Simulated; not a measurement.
Run report: BNH₄Te, geometry relaxation

BNH₄Te, computed with RKS PBE-D4/def2-SVP.

Figures and captions count atoms from 1; the log counts them from 0 in places.

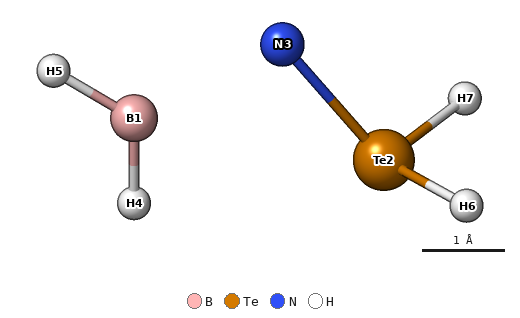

The starting structure (ball-and-stick view, seen at a tilt; atoms are numbered from 1 in the order of the input). Bond lengths as drawn: B–H 1.19 Å, H–Te 1.69 Å and N–Te 2.05 Å.

Input
```yaml
crystal:
  periodic: [false, false, false]
  atoms:
    - {symbol: B, position_ang: [-1.026406, 0.117483, -1.238164]}
    - {symbol: Te, position_ang: [0.885318, -0.377851, 1.180478]}
    - {symbol: N, position_ang: [0.356732, 1.151894, -0.070438]}
    - {symbol: H, position_ang: [-1.240903, -1.029644, -1.006053]}
    - {symbol: H, position_ang: [-1.557823, 0.734564, -2.110117]}
    - {symbol: H, position_ang: [0.567277, 0.107272, 2.767804]}
    - {symbol: H, position_ang: [2.556976, -0.597621, 1.064885]}
basis:
  gaussian: {orbitals: def2-SVP}
hamiltonian: {xc: pbe, dispersion: d4}
relax: {f_tol: 0.03, max_steps: 250}
```

Hardware: 2 threads of Arm Neoverse V2, 23 GiB of memory available, shared host.

Command:
```bash
dft run in.yaml --threads 2 --pin off --events-out ev --progress --plain --max-ram 4352MiB
```

What the program printed
```
Functional definition: PBE
  name "PBE"
  cite "Perdew, Burke & Ernzerhof, Phys. Rev. Lett. 77, 3865 (1996) doi:10.1103/PhysRevLett.77.3865"
  parent pbe
  parameter kappa = 0.804
  parameter beta = 0.06672455060314922
  exchange = pbe_x(kappa = kappa, mu = beta*pi^2/3)
  correlation = pbe_c(beta = beta)
878 factors; their error is unknown
mean field evaluation 1: about -9502.9941 eV, gradient 6.6e1 eV
mean field evaluation 2: about -9359.8166 eV, gradient 1.6e2 eV
mean field evaluation 4: about -9512.2119 eV, gradient 2.6e1 eV
mean field evaluation 8: about -9514.0709 eV, gradient 9.6e-1 eV
mean field evaluation 16: about -9514.0476 eV, gradient 1.2e-3 eV
mean field -9514.04762224 eV, -349.6348012642 hartree, gradient 1.9e-5 eV, S^2 0.000000; 0 other end points of the search recorded, 0 dependent functions left out
the calculation of the forces begins
reference -9514.04765667 eV, -349.6348025295 hartree; 20, 20 occupied and 54, 54 virtual orbitals, 878 factors
relax step   1: F+E_penalty+E_count = -9514.18391095 eV  Δ(F+E_penalty+E_count) = +0.000e0 eV  max|allowed force component| = 2.981e0 eV/Å  Δτ_max = 0.0000 Å  (29 SCF iters, accepted)
these checks for a lower state are left out or cut short: starts, cluster_reference, orbital_swaps, neighbouring_geometries, increment
878 factors; their error is unknown
mean field -9515.86971086 eV, -349.7017617860 hartree, gradient 1.5e-5 eV, S^2 0.000000; 0 other end points of the search recorded, 0 dependent functions left out
the calculation of the forces begins
reference -9515.86974487 eV, -349.7017630357 hartree; 20, 20 occupied and 54, 54 virtual orbitals, 878 factors
relax step   2: F+E_penalty+E_count = -9516.00090899 eV  Δ(F+E_penalty+E_count) = -1.817e0 eV  max|allowed force component| = 2.971e0 eV/Å  Δτ_max = 0.1949 Å  (35 SCF iters, accepted)
these checks for a lower state are left out or cut short: starts, cluster_reference, orbital_swaps, neighbouring_geometries, increment
878 factors; their error is unknown
mean field evaluation 32: about -9517.0029 eV, gradient 1.1e-1 eV
mean field -9517.00290219 eV, -349.7434057993 hartree, gradient 1.3e-5 eV, S^2 0.000000; 0 other end points of the search recorded, 0 dependent functions left out
the calculation of the forces begins
reference -9517.00293632 eV, -349.7434070534 hartree; 20, 20 occupied and 54, 54 virtual orbitals, 878 factors
relax step   3: F+E_penalty+E_count = -9517.13671500 eV  Δ(F+E_penalty+E_count) = -1.136e0 eV  max|allowed force component| = 9.006e-1 eV/Å  Δτ_max = 0.1951 Å  (34 SCF iters, accepted)
these checks for a lower state are left out or cut short: starts, cluster_reference, orbital_swaps, neighbouring_geometries, increment
878 factors; their error is unknown
mean field -9517.22343876 eV, -349.7515103688 hartree, gradient 6.8e-6 eV, S^2 0.000000; 0 other end points of the search recorded, 0 dependent functions left out
the calculation of the forces begins
reference -9517.22347170 eV, -349.7515115791 hartree; 20, 20 occupied and 54, 54 virtual orbitals, 878 factors
relax step   4: F+E_penalty+E_count = -9517.36042461 eV  Δ(F+E_penalty+E_count) = -2.237e-1 eV  max|allowed force component| = 8.476e-1 eV/Å  Δτ_max = 0.1956 Å  (29 SCF iters, accepted)
these checks for a lower state are left out or cut short: starts, cluster_reference, orbital_swaps, neighbouring_geometries, increment
878 factors; their error is unknown
mean field -9517.28966544 eV, -349.7539441544 hartree, gradient 1.7e-5 eV, S^2 0.000000; 0 other end points of the search recorded, 0 dependent functions left out
the calculation of the forces begins
reference -9517.28969878 eV, -349.7539453797 hartree; 20, 20 occupied and 54, 54 virtual orbitals, 878 factors
relax step   5: F+E_penalty+E_count = -9517.42562900 eV  Δ(F+E_penalty+E_count) = -6.520e-2 eV  max|allowed force component| = 2.663e-1 eV/Å  Δτ_max = 0.0726 Å  (29 SCF iters, accepted)
these checks for a lower state are left out or cut short: starts, cluster_reference, orbital_swaps, neighbouring_geometries, increment
878 factors; their error is unknown
mean field -9517.30499051 eV, -349.7545073401 hartree, gradient 5.1e-6 eV, S^2 0.000000; 0 other end points of the search recorded, 0 dependent functions left out
the calculation of the forces begins
reference -9517.30502377 eV, -349.7545085625 hartree; 20, 20 occupied and 54, 54 virtual orbitals, 878 factors
relax step   6: F+E_penalty+E_count = -9517.44059778 eV  Δ(F+E_penalty+E_count) = -1.497e-2 eV  max|allowed force component| = 4.379e-1 eV/Å  Δτ_max = 0.1113 Å  (29 SCF iters, accepted)
these checks for a lower state are left out or cut short: starts, cluster_reference, orbital_swaps, neighbouring_geometries, increment
878 factors; their error is unknown
mean field evaluation 64: about -9517.2929 eV, gradient 2.0e-5 eV
mean field -9517.29292744 eV, -349.7540640306 hartree, gradient 2.0e-5 eV, S^2 0.000000; 0 other end points of the search recorded, 0 dependent functions left out
the calculation of the forces begins
reference -9517.29296083 eV, -349.7540652575 hartree; 20, 20 occupied and 54, 54 virtual orbitals, 878 factors
relax step   7: F+E_penalty+E_count = -9517.42772656 eV  Δ(F+E_penalty+E_count) = +1.287e-2 eV  max|allowed force component| = 3.904e-1 eV/Å  Δτ_max = 0.0928 Å  (28 SCF iters, rejected (line search))
these checks for a lower state are left out or cut short: starts, cluster_reference, orbital_swaps, neighbouring_geometries, increment
878 factors; their error is unknown
mean field -9517.31279414 eV, -349.7547941183 hartree, gradient 1.5e-5 eV, S^2 0.000000; 0 other end points of the search recorded, 0 dependent functions left out
the calculation of the forces begins
reference -9517.31282743 eV, -349.7547953416 hartree; 20, 20 occupied and 54, 54 virtual orbitals, 878 factors
relax step   8: F+E_penalty+E_count = -9517.44816289 eV  Δ(F+E_penalty+E_count) = -7.565e-3 eV  max|allowed force component| = 7.239e-2 eV/Å  Δτ_max = 0.0321 Å  (29 SCF iters, accepted)
these checks for a lower state are left out or cut short: starts, cluster_reference, orbital_swaps, neighbouring_geometries, increment
878 factors; their error is unknown
mean field -9517.31347486 eV, -349.7548191344 hartree, gradient 1.3e-5 eV, S^2 0.000000; 0 other end points of the search recorded, 0 dependent functions left out
the calculation of the forces begins
reference -9517.31350816 eV, -349.7548203583 hartree; 20, 20 occupied and 54, 54 virtual orbitals, 878 factors
relax step   9: F+E_penalty+E_count = -9517.44860916 eV  Δ(F+E_penalty+E_count) = -4.463e-4 eV  max|allowed force component| = 4.576e-2 eV/Å  Δτ_max = 0.0118 Å  (29 SCF iters, accepted)
these checks for a lower state are left out or cut short: starts, cluster_reference, orbital_swaps, neighbouring_geometries, increment
878 factors; their error is unknown
mean field -9517.31339811 eV, -349.7548163139 hartree, gradient 1.3e-5 eV, S^2 0.000000; 0 other end points of the search recorded, 0 dependent functions left out
the calculation of the forces begins
reference -9517.31343141 eV, -349.7548175375 hartree; 20, 20 occupied and 54, 54 virtual orbitals, 878 factors
relax step  10: F+E_penalty+E_count = -9517.44853833 eV  Δ(F+E_penalty+E_count) = +7.083e-5 eV  max|allowed force component| = 2.450e-2 eV/Å  Δτ_max = 0.0139 Å  (29 SCF iters, rejected (line search))
these checks for a lower state are left out or cut short: starts, cluster_reference, orbital_swaps, neighbouring_geometries, increment
878 factors; their error is unknown
mean field -9517.31361378 eV, -349.7548242395 hartree, gradient 9.9e-6 eV, S^2 0.000000; 0 other end points of the search recorded, 0 dependent functions left out
the calculation of the forces begins
reference -9517.31364707 eV, -349.7548254628 hartree; 20, 20 occupied and 54, 54 virtual orbitals, 878 factors
relax step  11: F+E_penalty+E_count = -9517.44873881 eV  Δ(F+E_penalty+E_count) = -1.296e-4 eV  max|allowed force component| = 3.360e-3 eV/Å  Δτ_max = 0.0042 Å  (22 SCF iters, accepted)
878 factors; their error is unknown
mean field evaluation 96: about -9514.7863 eV, gradient 2.4e1 eV
```

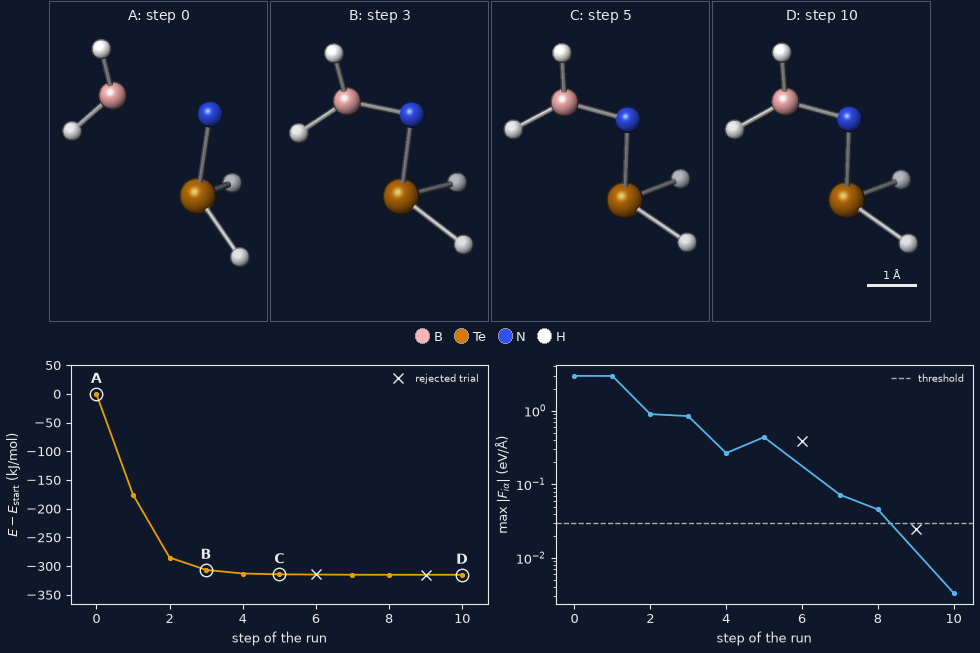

Frames of the relaxation (ball-and-stick view, seen at a tilt) above the curves, on which the letters mark them (the first geometry is step 0 here and step 1 in the log).

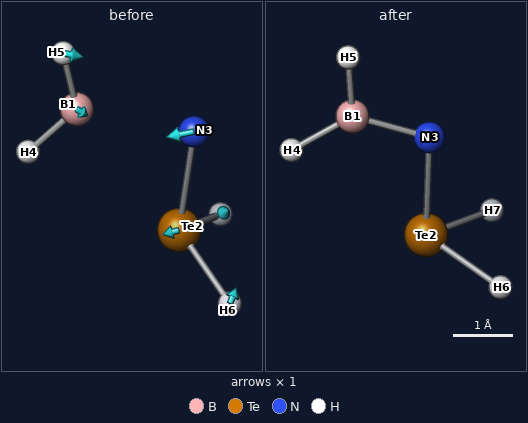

Before (left) and after (right) the relaxation, at one scale (ball-and-stick view, seen at a tilt). The teal arrows give the displacements, at true length. The largest move after the best rigid fit is that of N3, 0.50 Å. Largest moves by element: N 0.50 Å, H 0.37 Å, Te 0.31 Å, B 0.25 Å. Distances before and after: B1–N3 2.085 → 1.407 Å, B1–H4 1.190 → 1.233 Å, Te2–N3 2.046 → 2.021 Å, Te2–H6 1.690 → 1.709 Å. New bonds form: B1–N3 (2.08 → 1.41 Å). Among the angles that change: H6–Te2–H7 106.7° → 86.1°, N3–Te2–H6 108.1° → 100.3°, H4–B1–H5 124.1° → 118.7°. After 10 geometry steps the energy has fallen by 315.0 kJ/mol. The largest force component goes from 3 to 0.0034 eV/Å. The line search rejected the trial steps at points 6, 9 (counted from 0) and went back. (Atoms are counted from 1 in the order of the input.)

```
mean field -9517.31361378 eV, -349.7548242395 hartree, gradient 9.9e-6 eV, S^2 0.000000; 1 other end points of the search recorded, 0 dependent functions left out
the calculation of the forces begins
reference -9517.31364707 eV, -349.7548254628 hartree; 20, 20 occupied and 54, 54 virtual orbitals, 878 factors
Total energy: -9517.44877209 eV, -349.7597912159 hartree
Atom 0 at    -0.852228     0.158282    -1.054244 Å, force     0.000452     0.001228     0.000104 eV/Å
Atom 1 at     0.732921    -0.645171     1.119798 Å, force     0.000206     0.002641    -0.001017 eV/Å
Atom 2 at     0.094358     0.748374    -0.196706 Å, force     0.002869    -0.001284     0.003360 eV/Å
Atom 3 at    -1.255015    -1.007260    -1.041931 Å, force    -0.001342    -0.000645    -0.001346 eV/Å
Atom 4 at    -1.303085     0.928002    -1.896238 Å, force    -0.000582    -0.001546     0.000340 eV/Å
Atom 5 at     0.709715     0.266686     2.564673 Å, force    -0.001099    -0.000081    -0.000629 eV/Å
Atom 6 at     2.414505    -0.342816     1.093043 Å, force    -0.000505    -0.000314    -0.000813 eV/Å
Dipole moment:     0.472105    -0.519007     0.762545 e Å
```

Trajectory as extended XYZ (Å, eV, eV/Å), 11 frames, from step=1 to step=11
```
7
Properties=species:S:1:pos:R:3:forces:R:3 step=1 energy=-9514.18391
B    -1.0264    0.1175   -1.2382    2.9812   2.1201   2.5641
Te    0.8853   -0.3779    1.1805   -1.9245  -0.9133  -1.8681
N     0.3567    1.1519   -0.0704   -2.4992  -2.3117  -1.9247
H    -1.2409   -1.0296   -1.0061    0.0480  -0.5909   0.3008
H    -1.5578    0.7346   -2.1101    0.0427   0.5529  -0.1819
H     0.5673    0.1073    2.7678    0.7582   0.5418   0.4877
H     2.5570   -0.5976    1.0649    0.5937   0.6011   0.6222
7
Properties=species:S:1:pos:R:3:forces:R:3 step=2 energy=-9516.00091
B    -0.9401    0.1708   -1.1604    2.9715   2.0935   2.5615
Te    0.7784   -0.4568    1.0886   -0.3099  -0.4683  -0.1636
N     0.2311    1.0403   -0.1692   -2.9092  -2.4524  -2.3403
H    -1.2044   -1.0039   -0.9747    0.0968  -0.1032   0.1536
H    -1.5069    0.7629   -2.0631    0.2861   0.3022   0.2053
H     0.6352    0.1351    2.7524    0.4355   0.1351  -0.6361
H     2.5478   -0.5423    1.1149   -0.5707   0.4932   0.2196
7
Properties=species:S:1:pos:R:3:forces:R:3 step=3 energy=-9517.13672
B    -0.8486    0.2296   -1.0791    0.1003  -0.3182   0.2501
Te    0.7445   -0.4832    1.0603    0.1132  -0.7011   0.4275
N     0.1062    0.9256   -0.2657   -0.3470  -0.0310  -0.3886
H    -1.1802   -0.9726   -0.9599    0.1614   0.2449   0.0827
H    -1.4654    0.7744   -2.0199    0.5205   0.2440   0.5006
H     0.6541    0.1484    2.7298    0.2703   0.0867  -0.9006
H     2.5305   -0.5162    1.1230   -0.8187   0.4746   0.0283
7
Properties=species:S:1:pos:R:3:forces:R:3 step=4 energy=-9517.36043
B    -0.8110    0.2078   -1.0263   -0.8025  -0.1982  -0.8476
Te    0.6656   -0.6334    1.0313    0.5839   0.6912   0.3904
N     0.1179    0.8769   -0.2323    0.3631  -0.2999   0.5444
H    -1.1522   -0.9832   -0.9234    0.0001   0.0436  -0.0179
H    -1.3741    0.8289   -1.9368    0.2086   0.0614   0.2175
H     0.7142    0.1993    2.5522   -0.1241  -0.1669  -0.1876
H     2.3807   -0.3902    1.1237   -0.2292  -0.1312  -0.0993
7
Properties=species:S:1:pos:R:3:forces:R:3 step=5 energy=-9517.42563
B    -0.8398    0.1876   -1.0523    0.0461   0.0299   0.0517
Te    0.7008   -0.6229    1.0679    0.1861   0.1356   0.1604
N     0.1127    0.8247   -0.2163   -0.2156  -0.2663  -0.1410
H    -1.2013   -0.9965   -0.9752    0.0095   0.0725  -0.0237
H    -1.3563    0.8715   -1.9331    0.1138   0.0621   0.1020
H     0.7269    0.2166    2.5652   -0.0999  -0.0061  -0.0487
H     2.3982   -0.3750    1.1322   -0.0400  -0.0276  -0.1007
7
Properties=species:S:1:pos:R:3:forces:R:3 step=6 energy=-9517.44060
B    -0.8461    0.1514   -1.0403   -0.3005   0.0831  -0.4379
Te    0.7266   -0.6620    1.1170    0.2031   0.0294   0.1998
N     0.1022    0.7253   -0.1919    0.1465   0.2152   0.1171
H    -1.2598   -1.0069   -1.0451   -0.0297  -0.0652   0.0208
H    -1.2879    0.9412   -1.8797    0.0167  -0.1170   0.0761
H     0.7024    0.2808    2.5449   -0.0158  -0.0695   0.0073
H     2.4038   -0.3237    1.0834   -0.0204  -0.0760   0.0167
7
Properties=species:S:1:pos:R:3:forces:R:3 step=7 energy=-9517.42773 accepted=F
B    -0.8620    0.1565   -1.0589   -0.1613  -0.1003  -0.0492
Te    0.7484   -0.6356    1.1205   -0.2114  -0.2048   0.1847
N     0.0236    0.7468   -0.1475    0.3904   0.2909  -0.0581
H    -1.2863   -0.9980   -1.0435    0.0462  -0.0923  -0.0785
H    -1.2490    0.9173   -1.9429   -0.0531   0.0030   0.0878
H     0.7344    0.2548    2.5786    0.0249  -0.0104   0.0017
H     2.4321   -0.3357    1.0820   -0.0357   0.1138  -0.0883
7
Properties=species:S:1:pos:R:3:forces:R:3 step=8 energy=-9517.44816
B    -0.8506    0.1588   -1.0528    0.0193   0.0284   0.0107
Te    0.7280   -0.6385    1.1125    0.0148  -0.0724   0.0456
N     0.0951    0.7560   -0.1979   -0.0204   0.0202  -0.0308
H    -1.2453   -1.0096   -1.0318   -0.0123   0.0047  -0.0154
H    -1.3035    0.9254   -1.8949   -0.0219  -0.0072  -0.0230
H     0.7061    0.2628    2.5633    0.0062   0.0147   0.0093
H     2.4113   -0.3487    1.0899    0.0142   0.0116   0.0036
7
Properties=species:S:1:pos:R:3:forces:R:3 step=9 energy=-9517.44861
B    -0.8518    0.1606   -1.0545   -0.0209  -0.0455  -0.0043
Te    0.7328   -0.6450    1.1195   -0.0023  -0.0111   0.0078
N     0.0936    0.7479   -0.1947    0.0197   0.0458  -0.0037
H    -1.2535   -1.0059   -1.0394   -0.0042   0.0053  -0.0102
H    -1.3042    0.9262   -1.8999    0.0113   0.0036   0.0157
H     0.7095    0.2655    2.5656    0.0013  -0.0008  -0.0046
H     2.4148   -0.3432    1.0918   -0.0049   0.0027  -0.0006
7
Properties=species:S:1:pos:R:3:forces:R:3 step=10 energy=-9517.44854 accepted=F
B    -0.8517    0.1592   -1.0543    0.0041  -0.0233  -0.0110
Te    0.7299   -0.6441    1.1221    0.0221  -0.0139  -0.0151
N     0.0970    0.7472   -0.1977   -0.0152   0.0245   0.0104
H    -1.2454   -1.0099   -1.0488   -0.0116   0.0080   0.0059
H    -1.3126    0.9303   -1.8896    0.0106   0.0003   0.0005
H     0.7100    0.2742    2.5618   -0.0010   0.0075   0.0062
H     2.4140   -0.3509    1.0948   -0.0090  -0.0031   0.0031
7
Properties=species:S:1:pos:R:3:forces:R:3 step=11 energy=-9517.44874
B    -0.8522    0.1583   -1.0542    0.0005   0.0012   0.0001
Te    0.7329   -0.6452    1.1198    0.0002   0.0026  -0.0010
N     0.0944    0.7484   -0.1967    0.0029  -0.0013   0.0034
H    -1.2550   -1.0073   -1.0419   -0.0013  -0.0006  -0.0013
H    -1.3031    0.9280   -1.8962   -0.0006  -0.0015   0.0003
H     0.7097    0.2667    2.5647   -0.0011  -0.0001  -0.0006
H     2.4145   -0.3428    1.0930   -0.0005  -0.0003  -0.0008
```

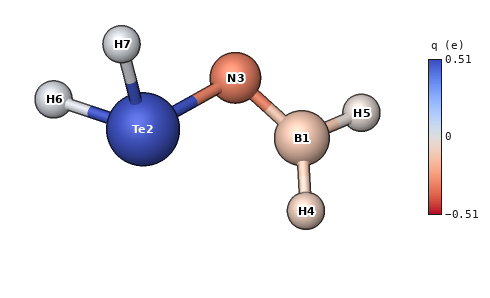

Mulliken charges, as the colour of each atom (ball-and-stick view, seen at a tilt; atoms are numbered from 1 in the order of the input). By element: B −0.11, Te +0.49, N −0.31 and H −0.08 to +0.02 e.

Summary

| quantity | value |
| --- | --- |
| outcome | converged |
| total energy | −9517.4488 eV |
| mean-field energy | −9517.3136 eV |
| dispersion energy | −0.1351 eV |
| SCF solution under orbital rotations | stable |
| largest force (length of the vector) at the end | 0.005 eV/Å |
| dipole moment | 4.98 D |
| wall time | 13 s (CPU time 23 s) |
| peak memory | 0.14 GiB |
